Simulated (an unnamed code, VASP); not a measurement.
# Cross-check of HfO2 between VASP and the unnamed code, part 2 of 2

Wanted: the spread between two codes on one cell, functional and k mesh.

VASP 6.6.1 and the unnamed code.

So far. Step 2 (VASP: single point, PBEsol): The run ends at a pressure of 12.60 GPa, with forces up to 0.50 eV/Å.

### Step 3. The unnamed code: single point, PBEsol

Level of this step: the unnamed code beside VASP: Kohn-Sham DFT, plane waves, PBEsol (unnamed code).

The unnamed code runs on its default PAW (the set named soft_2) files.

The same cell, functional, mesh and smearing now go to the unnamed code, which takes its cutoff from its data sets.

input.yaml

```yaml
crystal:
  lattice:
    - [-5.8480060744, 5.0519912484, 5.0973702803]
    - [4.1261606382, -5.0519912484, 5.0499820617]
    - [5.8480060744, 5.0519912484, -5.0973702803]
  atoms:
    - { symbol: Hf, position: [0.5818768185, 0.4923264218, 0.367038272] }
    - { symbol: Hf, position: [0.0818768184, 0.9923264218, 0.367038272] }
    - { symbol: Hf, position: [0.0818768185, 0.4923264218, 0.867038272] }
    - { symbol: Hf, position: [0.5818768184, 0.9923264218, 0.867038272] }
    - { symbol: Hf, position: [0.8747118502, 0.7576735782, 0.8395503967] }
    - { symbol: Hf, position: [0.3747118502, 0.2576735782, 0.8395503967] }
    - { symbol: Hf, position: [0.3747118502, 0.7576735782, 0.3395503967] }
    - { symbol: Hf, position: [0.8747118502, 0.2576735782, 0.3395503967] }
    - { symbol: Hf, position: [0.4181231816, 0.5076735782, 0.6329617281] }
    - { symbol: Hf, position: [0.9181231816, 0.0076735782, 0.6329617281] }
    - { symbol: Hf, position: [0.9181231816, 0.5076735782, 0.132961728] }
    - { symbol: Hf, position: [0.4181231815, 0.0076735782, 0.1329617281] }
    - { symbol: Hf, position: [0.1252881498, 0.2423264218, 0.1604496034] }
    - { symbol: Hf, position: [0.6252881498, 0.7423264218, 0.1604496034] }
    - { symbol: Hf, position: [0.6252881498, 0.2423264218, 0.6604496034] }
    - { symbol: Hf, position: [0.1252881499, 0.7423264218, 0.6604496034] }
    - { symbol: O, position: [0.5048688138, 0.4563200201, 0.1176422928] }
    - { symbol: O, position: [0.0048688139, 0.9563200201, 0.1176422929] }
    - { symbol: O, position: [0.0048688139, 0.4563200201, 0.6176422929] }
    - { symbol: O, position: [0.5048688138, 0.9563200201, 0.6176422929] }
    - { symbol: O, position: [0.6613222728, 0.7936799799, 0.7985487938] }
    - { symbol: O, position: [0.1613222728, 0.2936799799, 0.7985487937] }
    - { symbol: O, position: [0.1613222728, 0.7936799799, 0.2985487938] }
    - { symbol: O, position: [0.6613222728, 0.2936799799, 0.2985487938] }
    - { symbol: O, position: [0.4951311862, 0.5436799799, 0.8823577071] }
    - { symbol: O, position: [0.9951311861, 0.0436799799, 0.8823577071] }
    - { symbol: O, position: [0.9951311862, 0.5436799799, 0.3823577071] }
    - { symbol: O, position: [0.4951311861, 0.0436799799, 0.3823577072] }
    - { symbol: O, position: [0.3386777273, 0.2063200201, 0.2014512063] }
    - { symbol: O, position: [0.8386777272, 0.7063200201, 0.2014512063] }
    - { symbol: O, position: [0.8386777273, 0.2063200201, 0.7014512062] }
    - { symbol: O, position: [0.3386777272, 0.7063200201, 0.7014512062] }
    - { symbol: O, position: [0.8616918761, 0.7143103303, 0.5947293404] }
    - { symbol: O, position: [0.3616918761, 0.2143103304, 0.5947293404] }
    - { symbol: O, position: [0.3616918761, 0.7143103303, 0.0947293404] }
    - { symbol: O, position: [0.8616918761, 0.2143103304, 0.0947293404] }
    - { symbol: O, position: [0.38041901, 0.5356896697, 0.3973815458] }
    - { symbol: O, position: [0.88041901, 0.0356896696, 0.3973815458] }
    - { symbol: O, position: [0.88041901, 0.5356896697, 0.8973815458] }
    - { symbol: O, position: [0.38041901, 0.0356896697, 0.8973815458] }
    - { symbol: O, position: [0.1383081239, 0.2856896697, 0.4052706597] }
    - { symbol: O, position: [0.6383081239, 0.7856896696, 0.4052706597] }
    - { symbol: O, position: [0.6383081239, 0.2856896697, 0.9052706596] }
    - { symbol: O, position: [0.1383081239, 0.7856896697, 0.9052706596] }
    - { symbol: O, position: [0.61958099, 0.4643103304, 0.6026184542] }
    - { symbol: O, position: [0.11958099, 0.9643103304, 0.6026184543] }
    - { symbol: O, position: [0.11958099, 0.4643103304, 0.1026184543] }
    - { symbol: O, position: [0.61958099, 0.9643103304, 0.1026184543] }
hamiltonian:
  xc: pbesol
  pseudopotentials: { kind: paw }
kpoints:
  mp_grid: { grid: [2, 2, 2] }
scf:
  occupations: { method: gaussian, width: 0.05 }
  n_extra_bands: 16
output:
  forces: true
  stress: true
  eigenvalues: true
  write_density: true
  write_potential: true
  elf: true
  volumetric_format: npy
```

Command:

```bash
$ dft run input.yaml --threads 8 --pin off --max-ram 18432MiB --backend cpu --events-out ev --progress --plain --runs-dir out
```

Numbers of over 12 decimals in the logs are rounded to 6 here.

What it wrote:

```text
scf.n_extra_bands = 16 over 304 filled bands (N_el = 608.0): the run solves 320 bands
Engine: dft, aarch64-unknown-linux-gnu
Pseudopotentials: kind: paw
Pseudopotential: Hf, paw, valence charge 26, recommended cutoff 420 eV (normal), Hf.paw
Pseudopotential: O, paw, valence charge 6, recommended cutoff 420 eV (normal), O.paw
Functional definition: PBEsol
  exchange = pbesol_x
  correlation = pbesol_c
Crystal: 48 atoms, lattice volume = 510.907 Å³
Basis set: ecut = 420 eV, 9981 PW (Γ), exchange–correlation on 128×120×128 points (8 copies of the dense FFT grid, shifted against one another)
Bands: 320, of which v1, the nominal top of the filled ones, is band 304 counted from 1 (303 counted from 0)
Symmetry: 16 space group operations
Space group: P21/c (ITA 14), of the structure as read, at distance tolerance 8.0e-5 Å
k-points: 6 of 8
Non-local potential: Hf, projectors of the file, l = 0: 3, l = 1: 2, l = 2: 2, l = 3: 3
Non-local potential: O, projectors of the file, l = 0: 2, l = 1: 2, l = 2: 1
PAW form: soft (Blöchl's): semilocal exchange-correlation on the pseudo side does not see the compensation charge
PAW frozen core: Hf, regenerated for the run's functional, and the local potential with it (the file was generated under x = pbe(κ = 0.804, μ = 0.219515), c = pbe(β = 0.066725))
PAW frozen core: O, regenerated for the run's functional, and the local potential with it (the file was generated under x = pbe(κ = 0.804, μ = 0.219515), c = pbe(β = 0.066725))
PAW one-centre angular grid: Hf, 590 points (default); XC on 64 Gauss nodes
PAW one-centre angular grid: O, 110 points (default); XC on 64 Gauss nodes
Initial density: superposition of atomic densities (neutral atoms: chi_scale 0, normalization atom), corrected by the library's trained network
Initial wavefunctions: pseudopotential atomic-orbital guess
Functional: x = pbesol(κ = 0.804, μ = 0.123457), c = pbesol(β = 0.046)
SCF iter   1: F=—  HF=-267602.651204 eV  |F-HF|=—  |Δ(HF+E_count)|=         —  Δρ=1.91e-2  dr2=1.45e0  ethr=1.77e-3  ⟨swp⟩=5.3  Hψ=6565  notcnv=0
preconditioner: auto → Resta (q_TF=auto, 2.809 Å⁻¹)  ε∞=6.7  [insulator: Δε(μ)=3.943 eV  Ē_g=16.505 eV  σ=0.050 eV  W_gap=1.00  n_scr=202 (ndim 8)  ℏωp=39.4 eV  f_vac=0.067  D(μ)=0.00/eV (n_scr^D=0)  ε∞_Penn≈6.7]
SCF iter   2: F=—  HF=-267602.267365 eV  |F-HF|=—  |Δ(HF+E_count)|=   3.84e-1  Δρ=2.80e-3  dr2=1.63e-2  ethr=2.39e-4  ⟨swp⟩=2.0  Hψ=3865  notcnv=0  defer=56
SCF iter   3: F=—  HF=-267602.270362 eV  |F-HF|=—  |Δ(HF+E_count)|=   3.00e-3  Δρ=1.56e-3  dr2=6.15e-3  ethr=2.69e-6  ⟨swp⟩=2.0  Hψ=2809  notcnv=0  defer=56
SCF iter   4: F=—  HF=-267602.272326 eV  |F-HF|=—  |Δ(HF+E_count)|=   1.96e-3  Δρ=5.74e-4  dr2=1.12e-3  ethr=1.01e-6  ⟨swp⟩=2.0  Hψ=3672  notcnv=0  defer=56
SCF iter   5: F=—  HF=-267602.271900 eV  |F-HF|=—  |Δ(HF+E_count)|=   4.26e-4  Δρ=1.51e-4  dr2=8.88e-5  ethr=1.84e-7  ⟨swp⟩=2.2  Hψ=3375  notcnv=0  defer=56
SCF iter   6: F=—  HF=-267602.272849 eV  |F-HF|=—  |Δ(HF+E_count)|=   9.49e-4  Δρ=3.75e-5  dr2=7.56e-6  ethr=1.46e-8  ⟨swp⟩=2.0  Hψ=3688  notcnv=0  defer=56
SCF iter   7: F=—  HF=-267602.272852 eV  |F-HF|=—  |Δ(HF+E_count)|=   2.72e-6  Δρ=3.36e-5  dr2=4.55e-6  ethr=1.24e-9  ⟨swp⟩=2.2  Hψ=3701  notcnv=0  defer=56
SCF iter   8: F=—  HF=-267602.272851 eV  |F-HF|=—  |Δ(HF+E_count)|=   5.83e-7  Δρ=5.95e-6  dr2=1.89e-7  ethr=7.49e-10  ⟨swp⟩=2.0  Hψ=3304  notcnv=0  defer=56
SCF iter   9: F=-267602.272851 eV  HF=-267602.272851 eV  |F-HF|=2.79e-9  |Δ(HF+E_count)|=   8.81e-8  Δρ=2.00e-6  dr2=2.56e-8  ethr=1.64e-11  ⟨swp⟩=15.2  Hψ=16310  notcnv=0
SCF 1 converged in 9 iterations: F = -267602.272851 eV  dr2 = 2.56e-8
  greatest PAW one-centre occupation: 0.999 electrons in one spin orbital (limit 2), on the Hf atom at site 11 (counted from 0), in its partial waves of l = 3
SCF converged after 9 iterations
Free energy (F): -267602.272851 eV
Harris-Foulkes:  -267602.272851 eV  (|F-HF|=2.79e-9)
Internal energy: -267602.272851 eV  (E = F + TS)
E sigma→0 (E₀):  -267602.272851 eV
Fermi energy:    17.595836 eV
--- Per-component energies (eV) ---
  E_band       = 1008.338437
  E_kinetic    = 12467.622131
  E_local      = -94965.392936  (includes V_loc(G=0)·N_el)
  E_nonlocal   = -18228.182099
  E_hartree    = 43745.048295
  E_xc         = -7129.629209
  E_vxc        = -7294.740848  (∫ρ·V_xc dr)
  E_paw        = -113820.598766  (= ΣΔE_a)
  E_vpaw       = 21538.830140  (= ΣTr[D̂ρ^β])
  E_aug_tail   = 0.079988  (compensation charges beyond the density's cutoff)
  E_ewald      = -89692.366934
  E_core_change = 21.146678  (= ΣΔE_core)
  E_smearing   = -0.000000  (= −TS)
  E_closure    = -0.000000  (closes the sum)
  Σ components = -267602.272851   (vs F -267602.272851, Δ=0.00e0)
--- Forces (eV/Å), atoms counted from 1 ---
  atom   1  Hf     0.36773617     0.17035109     0.30070779
  atom   2  Hf     0.36773617     0.17035109     0.30070779
  atom   3  Hf     0.36773617     0.17035109     0.30070779
  atom   4  Hf     0.36773617     0.17035109     0.30070779
  atom   5  Hf    -0.36773617     0.17035109    -0.30070779
  atom   6  Hf    -0.36773617     0.17035109    -0.30070779
  atom   7  Hf    -0.36773617     0.17035109    -0.30070779
  atom   8  Hf    -0.36773617     0.17035109    -0.30070779
  atom   9  Hf    -0.36773617    -0.17035109    -0.30070779
  atom  10  Hf    -0.36773617    -0.17035109    -0.30070779
  atom  11  Hf    -0.36773617    -0.17035109    -0.30070779
  atom  12  Hf    -0.36773617    -0.17035109    -0.30070779
  atom  13  Hf     0.36773617    -0.17035109     0.30070779
  atom  14  Hf     0.36773617    -0.17035109     0.30070779
  atom  15  Hf     0.36773617    -0.17035109     0.30070779
  atom  16  Hf     0.36773617    -0.17035109     0.30070779
  atom  17  O     -0.07987495     0.00264303    -0.30001270
  atom  18  O     -0.07987495     0.00264303    -0.30001270
  atom  19  O     -0.07987495     0.00264303    -0.30001270
  atom  20  O     -0.07987495     0.00264303    -0.30001270
  atom  21  O      0.07987495     0.00264303     0.30001270
  atom  22  O      0.07987495     0.00264303     0.30001270
  atom  23  O      0.07987495     0.00264303     0.30001270
  atom  24  O      0.07987495     0.00264303     0.30001270
[...]
atom  41  O      0.31409043    -0.02128145    -0.02152829
  atom  42  O      0.31409043    -0.02128145    -0.02152829
  atom  43  O      0.31409043    -0.02128145    -0.02152829
  atom  44  O      0.31409043    -0.02128145    -0.02152829
  atom  45  O     -0.31409043    -0.02128145     0.02152829
  atom  46  O     -0.31409043    -0.02128145     0.02152829
  atom  47  O     -0.31409043    -0.02128145     0.02152829
  atom  48  O     -0.31409043    -0.02128145     0.02152829
  max |Σ_I F_I| component: 4.44e-16 eV/Å
--- Stress (GPa, compression-positive) ---
       20.769129      -0.000000       1.547713
       -0.000000      20.918521      -0.000000
        1.547713      -0.000000      20.803183
  P = ⅓ Tr σ = 20.8303 GPa (208.303 kbar)
--- Band table (eV; the first three rows and the last of 6) ---
  k-point 0: bands = [... 300 lower, 14.9895, 15.0433, 15.3975, 15.5202, 20.0608, 20.0608, 20.2317, 20.4274, ... 12 higher]
  k-point 1: bands = [... 300 lower, 15.0890, 15.0890, 15.1876, 15.1876, 20.1587, 20.1587, 20.2040, 20.2040, ... 12 higher]
  k-point 2: bands = [... 300 lower, 15.1105, 15.1105, 15.3889, 15.3889, 19.9661, 19.9661, 20.4378, 20.4378, ... 12 higher]
  k-point 5: bands = [... 300 lower, 15.0957, 15.0957, 15.1055, 15.4153, 19.6714, 20.1828, 20.1828, 20.4847, ... 12 higher]
```

The job ended after 36 s (8 threads of Arm Neoverse N1, shared host; peak memory 4.6 GiB).

In the SCF lines HF is the Harris–Foulkes energy and dr2 the Hartree energy of the density residual, in eV; the loop may stop once dr2 is under the threshold and the program's other checks hold. Hψ counts applications of the Hamiltonian.

The run ends at a pressure of 20.83 GPa, with forces up to 0.50 eV/Å.

### Step 4. Comparison

Known differences besides the PAW data sets themselves: the data sets hold 608 valence electrons in the unnamed code (default PAW (the set named soft_2) files) and 256 in VASP; the cutoff is 420 eV in the unnamed code and 400 eV in VASP (PREC = Normal, projectors in real space); the unnamed code makes its cores anew for this functional, VASP keeps those of its PBE data sets. Total energies have different zeros and are not compared.

Both answers:

```tsv
quantity	unnamed code	VASP	difference
pressure (GPa)	20.83	12.60	+8.23
gap on the k mesh (eV)	4.151	4.106	+0.045
```

Forces on 10 of the 48 atoms, picked by the larger force of the two programs (eV/Å; atoms numbered as in POSCAR):

```tsv
atom	unnamed code x, y, z	VASP x, y, z
Hf1	0.368, 0.170, 0.301	0.422, 0.159, 0.209
Hf2	0.368, 0.170, 0.301	0.422, 0.159, 0.209
Hf3	0.368, 0.170, 0.301	0.422, 0.159, 0.209
Hf4	0.368, 0.170, 0.301	0.422, 0.159, 0.209
Hf5	-0.368, 0.170, -0.301	-0.422, 0.159, -0.209
Hf6	-0.368, 0.170, -0.301	-0.422, 0.159, -0.209
Hf7	-0.368, 0.170, -0.301	-0.422, 0.159, -0.209
Hf8	-0.368, 0.170, -0.301	-0.422, 0.159, -0.209
Hf9	-0.368, -0.170, -0.301	-0.422, -0.159, -0.209
Hf10	-0.368, -0.170, -0.301	-0.422, -0.159, -0.209
```

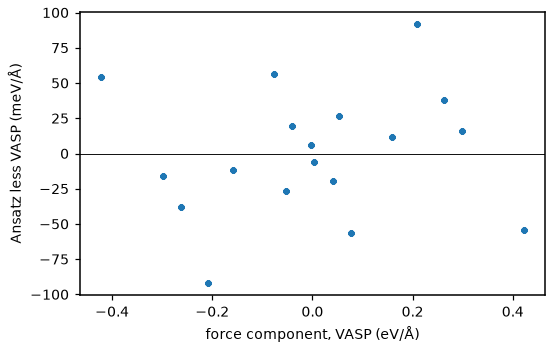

Difference of the force components against their size.

The forces differ by 44 meV/Å r.m.s., which is 20.5 % of the r.m.s. force of 0.21 eV/Å (both taken over all components). The unnamed code's pressure holds a Pulay correction of 0.89 GPa; VASP's holds none.

### Step 5. Further runs

The difference is large enough to ask for its cause, so further runs change the set-up of one program at a time, as the table lists.

```tsv
run	r.m.s. force difference (% of the r.m.s. force)
as above	21
cores kept as stored, as VASP does, whose cores stay as stored	20
The unnamed code's larger PAW set (cutoff 900 eV)	21
norm-conserving potentials (cutoff 1143 eV)	32
```

Wall times of the further runs, in the table's order: the unnamed code 25 s, the unnamed code 2.2 min and the unnamed code 66 s, on 8 threads of Arm Neoverse N1, shared host.

### Step 6. Summary of results

```
r.m.s. force difference (single point, PBEsol)         : 21 % of the r.m.s. force
difference in pressure (single point, PBEsol)          : 8.2 GPa
difference in gap on the k mesh (single point, PBEsol) : 0.045 eV
```

The difference in pressure is 8.2 GPa (single point, PBEsol), beyond the 1 GPa picked in this series as the mark of a large difference. Also far apart in the single point, PBEsol pair: the difference in pressure, 8.2 GPa. For single point, PBEsol: no further run halves the r.m.s. force difference; only the unnamed code's side was varied. How closely two codes agree says nothing of how well the functional describes the real material.

[Lines on the potential files, build, host, timing and source positions are cut from VASP's logs without a mark.]

[Logs are printed without paths, hosts, clocks, repeated set-up lines and the standing remarks that a program may print on its own settings, such as how far it seeks lower states.]

[Hosts, paths, dates, database ids (printed as entryN), source tags and the programs' standing remarks are cut or masked in the printed files.]
